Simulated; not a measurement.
# Electron bands of NaI

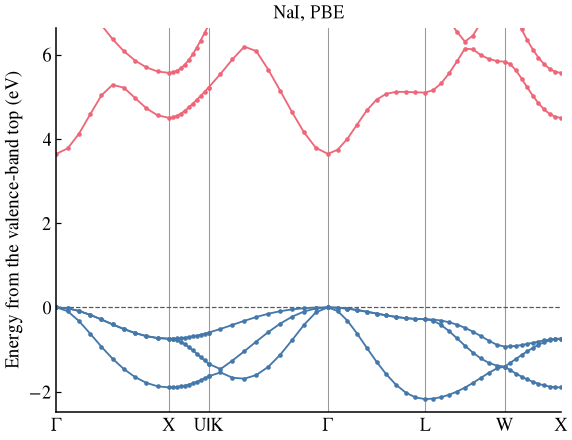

NaI in the cubic space group Fm3̄m, a = 6.473 Å. The plot shows bands computed with PBE (a plane-wave cutoff of 420 eV and 6 × 6 × 6 k-points). Dots are the computed points. Zero is the top of the valence band.

Both band edges lie at Γ on this path. The smallest gap on the path, 3.64 eV, is a vertical one to within 0.01 eV. The top valence bands (3 of them) reach down to −2.2 eV. PBE as a rule gives too small a gap, so the measured one is probably larger. The run leaves out spin–orbit coupling, which for I splits and shifts bands noticeably.

| point | highest filled (eV) | lowest empty (eV) | difference (eV) |
| --- | --- | --- | --- |
| Γ | 0.00 | 3.64 | 3.64 |
| X | −0.74 | 4.50 | 5.24 |
| U | −0.60 | 5.22 | 5.82 |
| K | −0.60 | 5.22 | 5.82 |
| L | −0.28 | 5.10 | 5.38 |
| W | −0.93 | 5.83 | 6.76 |

Run time: 3 s on 1 × NVIDIA H100 80GB HBM3 (shared by up to 6 runs) with 3 threads of AMD EPYC 7R13 (Zen 3), shared host (SCF and bands, PBE, NaI, 2 atoms, k-mesh 6×6×6, cutoff 420 eV).
